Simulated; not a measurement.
## Geometry relaxation, with input and output: AlN (part 1 of 2)

The run: geometry relaxation of AlN (P6₃mc, 4 atoms in the cell). Method and program: DFT PBEsol, scalar-relativistic, plane waves, PAW, no spin polarisation.

The structure derives from an entry of the Crystallography Open Database. It belongs to a series of runs on one base structure; here: film's bulk on the substrate's plane, third vector and atoms relaxed. Figures and captions count atoms from 1; the log counts them from 0 in places.

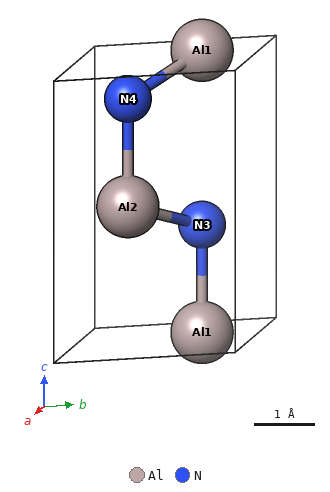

*The starting structure (ball-and-stick view of the cell of the calculation, seen slightly off an axis; atoms are numbered from 1 in the order of the input). An atom can appear more than once, as a periodic image.*

### Input
```yaml
crystal:
  lattice:
    - [3.1962448307, 0.0, 0.0]
    - [-1.5981224153, 2.7680292201, 0.0]
    - [0.0, 0.0, 4.8293650262]
  atoms:
    - { symbol: Al, position: [0.3333333333, 0.6666666667, 0.0015080761] }
    - { symbol: Al, position: [0.6666666667, 0.3333333333, 0.5015080761] }
    - { symbol: "N", position: [0.3333333333, 0.6666666667, 0.3834919239] }
    - { symbol: "N", position: [0.6666666667, 0.3333333333, 0.8834919239] }
basis:
  ecutwfc: 420
kpoints:
  mp_grid: { grid: [9, 9, 6] }
hamiltonian:
  xc: pbesol
scf:
  occupations: { method: gaussian, width: 0.02 }
output:
  forces: true
  stress: true
  eigenvalues: true
relax:
  adjacent_minimum: "off"
  f_tol: 0.01
  max_steps: 50
  cell: { fix: [a, b, gamma], stress_tol: 0.1 }
```

Machine: 2 threads of Intel Xeon (Granite Rapids), 32 GiB of memory available, shared host.

Command:
```bash
dft run input.yaml --threads 2 --pin off --max-ram 5120MiB --backend cpu --events-out ev --progress --plain --runs-dir out
```

### Output
```
Engine: dft, x86_64-unknown-linux-gnu
Pseudopotentials: kind: paw
Pseudopotential: Al, paw, valence charge 3, recommended cutoff 420 eV (normal), Al.paw
Pseudopotential: N, paw, valence charge 5, recommended cutoff 420 eV (normal), N.paw
Functional definition: PBEsol
  exchange = pbesol_x
  correlation = pbesol_c
Crystal: 4 atoms, lattice volume = 42.727 Å³
Basis set: ecut = 420 eV, 869 PW (Γ), exchange–correlation on 48×48×72 points (8 copies of the dense FFT grid, shifted against one another)
Bands: 12, of which v1, the nominal top of the filled ones, is band 8 counted from 1 (7 counted from 0)
Symmetry: 12 space group operations
Space group: P63mc (ITA 186), of the structure as read, at distance tolerance 3.5e-5 Å
k-points: 48 of 486 (time reversal used)
Non-local potential: Al, projectors of the file, l = 0: 2, l = 1: 2, l = 2: 1
Non-local potential: N, projectors of the file, l = 0: 2, l = 1: 2, l = 2: 1
PAW form: soft (Blöchl's): semilocal exchange-correlation on the pseudo side does not see the compensation charge
PAW frozen core: Al, regenerated for the run's functional, and the local potential with it (the file was generated under x = pbe(κ = 0.804, μ = 0.2195149727645171), c = pbe(β = 0.06672455060314922))
PAW frozen core: N, regenerated for the run's functional, and the local potential with it (the file was generated under x = pbe(κ = 0.804, μ = 0.2195149727645171), c = pbe(β = 0.06672455060314922))
PAW one-centre angular grid: Al, 110 points (default); XC on 64 Gauss nodes
PAW one-centre angular grid: N, 110 points (default); XC on 64 Gauss nodes
Initial density: superposition of atomic densities (neutral atoms: chi_scale 0, normalization atom), corrected by the library's trained network
Initial wavefunctions: pseudopotential atomic-orbital guess
Functional: x = pbesol(κ = 0.804, μ = 0.12345679012345678), c = pbesol(β = 0.046)
SCF iter   1: F=—  HF=-1811.804744 eV  |F-HF|=—  |Δ(HF+E_count)|=         —  Δρ=1.01e-2  dr2=4.66e-2  ethr=1.77e-3  ⟨swp⟩=6.4  Hψ=3978  notcnv=0
preconditioner: auto → none  [insulator: Δε(μ)=3.687 eV  Ē_g=12.752 eV  σ=0.020 eV  W_gap=1.00  n_scr=8 (ndim 8)  ℏωp=22.7 eV  f_vac=0.000  D(μ)=0.00/eV (n_scr^D=0)  ε∞_Penn≈4.2]
SCF iter   2: F=—  HF=-1811.791660 eV  |F-HF|=—  |Δ(HF+E_count)|=   1.31e-2  Δρ=1.30e-3  dr2=7.77e-4  ethr=2.91e-4  ⟨swp⟩=3.0  Hψ=1424  notcnv=0
SCF iter   3: F=—  HF=-1811.791511 eV  |F-HF|=—  |Δ(HF+E_count)|=   1.49e-4  Δρ=4.70e-4  dr2=5.18e-5  ethr=4.86e-6  ⟨swp⟩=2.2  Hψ=910  notcnv=0
SCF iter   4: F=—  HF=-1811.791387 eV  |F-HF|=—  |Δ(HF+E_count)|=   1.24e-4  Δρ=2.13e-5  dr2=7.91e-8  ethr=6.25e-10  ⟨swp⟩=4.8  Hψ=3182  notcnv=0
iter 5 did not close the SCF: its close was put off for the readings that it lacked (scf_convergence_deferred on its scf_iter line)
SCF iter   5: F=-1811.791387 eV  HF=-1811.791387 eV  |F-HF|=5.46e-11  |Δ(HF+E_count)|=   3.48e-8  Δρ=1.96e-6  dr2=8.53e-10  ethr=4.94e-10  ⟨swp⟩=2.5  Hψ=983  notcnv=0
SCF iter   6: F=-1811.791387 eV  HF=-1811.791387 eV  |F-HF|=3.00e-11  |Δ(HF+E_count)|=  1.91e-10  Δρ=4.47e-7  dr2=5.59e-11  ethr=5.33e-12  ⟨swp⟩=1.0  Hψ=1677  notcnv=0
SCF 1 converged in 6 iterations: F = -1811.791387 eV  dr2 = 5.59e-11
  greatest PAW one-centre occupation: 0.784 electrons in one spin orbital (limit 2), on the N atom at site 3 (counted from 0), in its partial waves of l = 0
relax step   1: F+E_penalty+E_count = -1811.79138676 eV  Δ(F+E_penalty+E_count) = +0.000e0 eV  max|allowed force component| = 7.667e-1 eV/Å  Δτ_max = 0.0000 Å  P = -3.695 GPa  Ω = 42.727 Å³  fix = [a, b, gamma]  reactions: a -11.100, b -11.100 GPa  (6 SCF iters, dr2 threshold 1.00e-7 eV, accepted)
Crystal: 4 atoms, lattice volume = 43.076 Å³
Initial density: handed on by an earlier stage of this run
Initial wavefunctions: those handed on with the density
iter 1 solved again at ethr=1.77e-5 eV; its pass at ethr=3.10e-3 eV (dr2=2.84e-3 eV) is discarded
SCF iter   1: F=—  HF=-1811.817450 eV  |F-HF|=—  |Δ(HF+E_count)|=         —  Δρ=2.71e-3  dr2=3.13e-3  ethr=1.77e-5  ⟨swp⟩=2.6  Hψ=3883  notcnv=0
preconditioner: auto → none  [insulator: Δε(μ)=3.671 eV  Ē_g=12.748 eV  σ=0.020 eV  W_gap=1.00  n_scr=8 (ndim 8)  ℏωp=22.6 eV  f_vac=0.000  D(μ)=0.00/eV (n_scr^D=0)  ε∞_Penn≈4.2]
SCF iter   2: F=—  HF=-1811.816396 eV  |F-HF|=—  |Δ(HF+E_count)|=   1.05e-3  Δρ=6.71e-4  dr2=1.52e-4  ethr=1.77e-5  ⟨swp⟩=2.1  Hψ=1017  notcnv=0
SCF iter   3: F=—  HF=-1811.816200 eV  |F-HF|=—  |Δ(HF+E_count)|=   1.96e-4  Δρ=1.50e-4  dr2=5.61e-6  ethr=9.50e-7  ⟨swp⟩=2.1  Hψ=945  notcnv=0
iter 4 did not close the SCF: its close was put off for the readings that it lacked (scf_convergence_deferred on its scf_iter line)
SCF iter   4: F=-1811.816199 eV  HF=-1811.816199 eV  |F-HF|=8.34e-10  |Δ(HF+E_count)|=   1.59e-6  Δρ=1.78e-5  dr2=6.16e-8  ethr=3.51e-8  ⟨swp⟩=2.0  Hψ=960  notcnv=0
iter 5 did not close the SCF: its close was put off for the readings that it lacked (scf_convergence_deferred on its scf_iter line)
SCF iter   5: F=-1811.816199 eV  HF=-1811.816199 eV  |F-HF|=2.21e-10  |Δ(HF+E_count)|=   7.18e-9  Δρ=2.59e-6  dr2=1.84e-9  ethr=3.85e-10  ⟨swp⟩=2.0  Hψ=901  notcnv=0
SCF iter   6: F=-1811.816199 eV  HF=-1811.816199 eV  |F-HF|=6.14e-12  |Δ(HF+E_count)|=  4.57e-10  Δρ=2.15e-7  dr2=9.10e-12  ethr=1.15e-11  ⟨swp⟩=1.0  Hψ=1745  notcnv=0
the search or the solves at the SCF's close seem to have found levels that the self-consistency loop had missed (the run counts 1). By its estimate they hold under 1e-12 electrons; where the run keeps them, the occupations were computed again with them
SCF 2 converged in 6 iterations: F = -1811.816199 eV  dr2 = 9.10e-12
relax step   2: F+E_penalty+E_count = -1811.81619886 eV  Δ(F+E_penalty+E_count) = -2.481e-2 eV  max|allowed force component| = 5.277e-1 eV/Å  Δτ_max = 0.0027 Å  P = -5.506 GPa  Ω = 43.076 Å³  energy of the carried Pulay correction = -1.086e-3 eV  fix = [a, b, gamma]  reactions: a -11.417, b -11.417 GPa  (6 SCF iters, dr2 threshold 4.00e-7 eV, accepted)
Crystal: 4 atoms, lattice volume = 43.411 Å³
Basis set: ecut = 420 eV, 881 PW (Γ), exchange–correlation on 48×48×72 points (8 copies of the dense FFT grid, shifted against one another)
iter 1 solved again at ethr=3.39e-5 eV; its pass at ethr=3.10e-3 eV (dr2=5.43e-3 eV) is discarded
SCF iter   1: F=—  HF=-1811.837591 eV  |F-HF|=—  |Δ(HF+E_count)|=         —  Δρ=3.59e-3  dr2=5.42e-3  ethr=3.39e-5  ⟨swp⟩=1.1  Hψ=3991  notcnv=0
preconditioner: auto → none  [insulator: Δε(μ)=3.558 eV  Ē_g=12.695 eV  σ=0.020 eV  W_gap=1.00  n_scr=8 (ndim 8)  ℏωp=22.5 eV  f_vac=0.000  D(μ)=0.00/eV (n_scr^D=0)  ε∞_Penn≈4.2]
SCF iter   2: F=—  HF=-1811.835613 eV  |F-HF|=—  |Δ(HF+E_count)|=   1.98e-3  Δρ=1.03e-3  dr2=3.40e-4  ethr=3.39e-5  ⟨swp⟩=2.9  Hψ=1112  notcnv=0
SCF iter   3: F=—  HF=-1811.835346 eV  |F-HF|=—  |Δ(HF+E_count)|=   2.67e-4  Δρ=2.16e-4  dr2=9.32e-6  ethr=2.12e-6  ⟨swp⟩=2.5  Hψ=955  notcnv=0
iter 4 did not close the SCF: its close was put off for the readings that it lacked (scf_convergence_deferred on its scf_iter line)
SCF iter   4: F=-1811.835345 eV  HF=-1811.835345 eV  |F-HF|=4.10e-8  |Δ(HF+E_count)|=   8.39e-7  Δρ=2.81e-5  dr2=1.85e-7  ethr=5.82e-8  ⟨swp⟩=2.0  Hψ=952  notcnv=0
iter 5 did not close the SCF: its close was put off for the readings that it lacked (scf_convergence_deferred on its scf_iter line)
SCF iter   5: F=-1811.835345 eV  HF=-1811.835345 eV  |F-HF|=7.82e-10  |Δ(HF+E_count)|=   1.08e-8  Δρ=4.21e-6  dr2=4.50e-9  ethr=1.15e-9  ⟨swp⟩=2.6  Hψ=909  notcnv=0
SCF iter   6: F=-1811.835345 eV  HF=-1811.835345 eV  |F-HF|=4.77e-12  |Δ(HF+E_count)|=   1.28e-9  Δρ=3.76e-7  dr2=2.16e-11  ethr=2.81e-11  ⟨swp⟩=1.0  Hψ=1738  notcnv=0
SCF 3 converged in 6 iterations: F = -1811.835345 eV  dr2 = 2.16e-11
  greatest PAW one-centre occupation: 0.783 electrons in one spin orbital (limit 2), on the N atom at site 2 (counted from 0), in its partial waves of l = 0
relax step   3: F+E_penalty+E_count = -1811.83534526 eV  Δ(F+E_penalty+E_count) = -1.915e-2 eV  max|allowed force component| = 1.366e-1 eV/Å  Δτ_max = 0.0101 Å  P = -7.356 GPa  Ω = 43.411 Å³  energy of the carried Pulay correction = -2.119e-3 eV  fix = [a, b, gamma]  reactions: a -11.250, b -11.250 GPa  (6 SCF iters, dr2 threshold 4.00e-7 eV, accepted)
Crystal: 4 atoms, lattice volume = 43.218 Å³
iter 1 solved again at ethr=6.83e-6 eV; its pass at ethr=3.10e-3 eV (dr2=1.09e-3 eV) is discarded
SCF iter   1: F=—  HF=-1811.838186 eV  |F-HF|=—  |Δ(HF+E_count)|=         —  Δρ=1.56e-3  dr2=1.14e-3  ethr=6.83e-6  ⟨swp⟩=2.2  Hψ=3894  notcnv=0
preconditioner: auto → none  [insulator: Δε(μ)=3.564 eV  Ē_g=12.747 eV  σ=0.020 eV  W_gap=1.00  n_scr=8 (ndim 8)  ℏωp=22.6 eV  f_vac=0.000  D(μ)=0.00/eV (n_scr^D=0)  ε∞_Penn≈4.1]
SCF iter   2: F=—  HF=-1811.837831 eV  |F-HF|=—  |Δ(HF+E_count)|=   3.55e-4  Δρ=5.29e-4  dr2=9.40e-5  ethr=6.83e-6  ⟨swp⟩=2.6  Hψ=929  notcnv=0
SCF iter   3: F=—  HF=-1811.837670 eV  |F-HF|=—  |Δ(HF+E_count)|=   1.61e-4  Δρ=1.38e-4  dr2=4.08e-6  ethr=5.88e-7  ⟨swp⟩=2.0  Hψ=887  notcnv=0
iter 4 did not close the SCF: its close was put off for the readings that it lacked (scf_convergence_deferred on its scf_iter line)
SCF iter   4: F=-1811.837670 eV  HF=-1811.837670 eV  |F-HF|=2.67e-8  |Δ(HF+E_count)|=   3.09e-7  Δρ=1.66e-5  dr2=6.97e-8  ethr=2.55e-8  ⟨swp⟩=1.8  Hψ=866  notcnv=0
iter 5 did not close the SCF: its close was put off for the readings that it lacked (scf_convergence_deferred on its scf_iter line)
SCF iter   5: F=-1811.837670 eV  HF=-1811.837670 eV  |F-HF|=7.32e-10  |Δ(HF+E_count)|=   2.79e-9  Δρ=3.33e-6  dr2=1.23e-9  ethr=4.36e-10  ⟨swp⟩=2.3  Hψ=877  notcnv=0
SCF iter   6: F=-1811.837670 eV  HF=-1811.837670 eV  |F-HF|=1.36e-12  |Δ(HF+E_count)|=  7.97e-10  Δρ=1.40e-7  dr2=2.12e-12  ethr=7.69e-12  ⟨swp⟩=1.0  Hψ=1690  notcnv=0
SCF 4 converged in 6 iterations: F = -1811.837670 eV  dr2 = 2.12e-12
  greatest PAW one-centre occupation: 0.783 electrons in one spin orbital (limit 2), on the N atom at site 3 (counted from 0), in its partial waves of l = 0
relax step   4: F+E_penalty+E_count = -1811.83767000 eV  Δ(F+E_penalty+E_count) = -2.325e-3 eV  max|allowed force component| = 1.834e-2 eV/Å  Δτ_max = 0.0094 Å  P = -6.822 GPa  Ω = 43.218 Å³  energy of the carried Pulay correction = -1.526e-3 eV  fix = [a, b, gamma]  reactions: a -10.402, b -10.402 GPa  (6 SCF iters, dr2 threshold 4.00e-7 eV, accepted)
Crystal: 4 atoms, lattice volume = 43.292 Å³
iter 1 solved again at ethr=4.88e-7 eV; its pass at ethr=3.10e-3 eV (dr2=7.81e-5 eV) is discarded
SCF iter   1: F=—  HF=-1811.837767 eV  |F-HF|=—  |Δ(HF+E_count)|=         —  Δρ=4.07e-4  dr2=8.11e-5  ethr=4.88e-7  ⟨swp⟩=2.5  Hψ=3788  notcnv=0
preconditioner: auto → none  [insulator: Δε(μ)=3.559 eV  Ē_g=12.727 eV  σ=0.020 eV  W_gap=1.00  n_scr=8 (ndim 8)  ℏωp=22.6 eV  f_vac=0.000  D(μ)=0.00/eV (n_scr^D=0)  ε∞_Penn≈4.1]
SCF iter   2: F=—  HF=-1811.837595 eV  |F-HF|=—  |Δ(HF+E_count)|=   1.72e-4  Δρ=1.16e-4  dr2=4.98e-6  ethr=4.88e-7  ⟨swp⟩=2.5  Hψ=889  notcnv=0
SCF iter   3: F=—  HF=-1811.837594 eV  |F-HF|=—  |Δ(HF+E_count)|=   8.63e-7  Δρ=3.59e-5  dr2=3.33e-7  ethr=3.11e-8  ⟨swp⟩=2.0  Hψ=872  notcnv=0
iter 4 did not close the SCF: its close was put off for the readings that it lacked (scf_convergence_deferred on its scf_iter line)
SCF iter   4: F=-1811.837594 eV  HF=-1811.837594 eV  |F-HF|=1.75e-10  |Δ(HF+E_count)|=   8.27e-9  Δρ=2.99e-6  dr2=1.64e-9  ethr=2.08e-9  ⟨swp⟩=1.6  Hψ=794  notcnv=0
iter 5 did not close the SCF: its close was put off for the readings that it lacked (scf_convergence_deferred on its scf_iter line)
SCF iter   5: F=-1811.837594 eV  HF=-1811.837594 eV  |F-HF|=2.96e-11  |Δ(HF+E_count)|=  3.29e-10  Δρ=6.49e-7  dr2=6.22e-11  ethr=1.03e-11  ⟨swp⟩=2.3  Hψ=933  notcnv=0
SCF iter   6: F=-1811.837594 eV  HF=-1811.837594 eV  |F-HF|=2.27e-13  |Δ(HF+E_count)|=  3.41e-11  Δρ=4.93e-8  dr2=3.19e-13  ethr=1.00e-12  ⟨swp⟩=1.0  Hψ=1348  notcnv=0
SCF 5 converged in 6 iterations: F = -1811.837594 eV  dr2 = 3.19e-13
relax step   5: F+E_penalty+E_count = -1811.83759441 eV  Δ(F+E_penalty+E_count) = +7.559e-5 eV  max|allowed force component| = 1.625e-4 eV/Å  Δτ_max = 0.0019 Å  P = -7.076 GPa  Ω = 43.292 Å³  energy of the carried Pulay correction = -1.754e-3 eV  fix = [a, b, gamma]  reactions: a -10.624, b -10.624 GPa  (6 SCF iters, dr2 threshold 2.88e-7 eV, accepted)
Initial wavefunctions: pseudopotential atomic-orbital guess (no wavefunctions were taken with the density)
iter 1 solved again at ethr=1.40e-8 eV; its pass at ethr=3.10e-3 eV (dr2=2.25e-6 eV) is discarded
SCF iter   1: F=—  HF=-1811.839784 eV  |F-HF|=—  |Δ(HF+E_count)|=         —  Δρ=1.05e-4  dr2=6.19e-7  ethr=1.40e-8  ⟨swp⟩=3.0  Hψ=5579  notcnv=0
preconditioner: auto → none  [insulator: Δε(μ)=3.563 eV  Ē_g=12.730 eV  σ=0.020 eV  W_gap=1.00  n_scr=8 (ndim 8)  ℏωp=22.6 eV  f_vac=0.000  D(μ)=0.00/eV (n_scr^D=0)  ε∞_Penn≈4.1]
SCF iter   2: F=—  HF=-1811.839636 eV  |F-HF|=—  |Δ(HF+E_count)|=   1.48e-4  Δρ=5.00e-5  dr2=1.16e-7  ethr=3.87e-9  ⟨swp⟩=2.2  Hψ=946  notcnv=0
SCF iter   3: F=—  HF=-1811.839636 eV  |F-HF|=—  |Δ(HF+E_count)|=   3.76e-7  Δρ=7.86e-6  dr2=4.92e-9  ethr=7.22e-10  ⟨swp⟩=2.7  Hψ=946  notcnv=0
iter 4 did not close the SCF: its close was put off for the readings that it lacked (scf_convergence_deferred on its scf_iter line)
SCF iter   4: F=-1811.839636 eV  HF=-1811.839636 eV  |F-HF|=8.80e-11  |Δ(HF+E_count)|=   8.93e-9  Δρ=9.11e-7  dr2=9.75e-11  ethr=3.08e-11  ⟨swp⟩=2.0  Hψ=914  notcnv=0
iter 5 did not close the SCF: its close was put off for the readings that it lacked (scf_convergence_deferred on its scf_iter line)
SCF iter   5: F=-1811.839636 eV  HF=-1811.839636 eV  |F-HF|=6.82e-13  |Δ(HF+E_count)|=  9.41e-11  Δρ=9.84e-8  dr2=1.35e-12  ethr=1.00e-12  ⟨swp⟩=2.0  Hψ=935  notcnv=0
SCF iter   6: F=-1811.839636 eV  HF=-1811.839636 eV  |F-HF|=2.27e-13  |Δ(HF+E_count)|=  9.09e-13  Δρ=2.01e-8  dr2=5.25e-14  ethr=1.00e-12  ⟨swp⟩=1.0  Hψ=1363  notcnv=0
SCF 6 converged in 6 iterations: F = -1811.839636 eV  dr2 = 5.25e-14
```

The PBEsol cell relaxation behind this (4 atoms in its input) took 6.5 s (wall time) on 2 threads of Intel Xeon 6975P-C (Granite Rapids). The machine was shared, and the program was a development build.
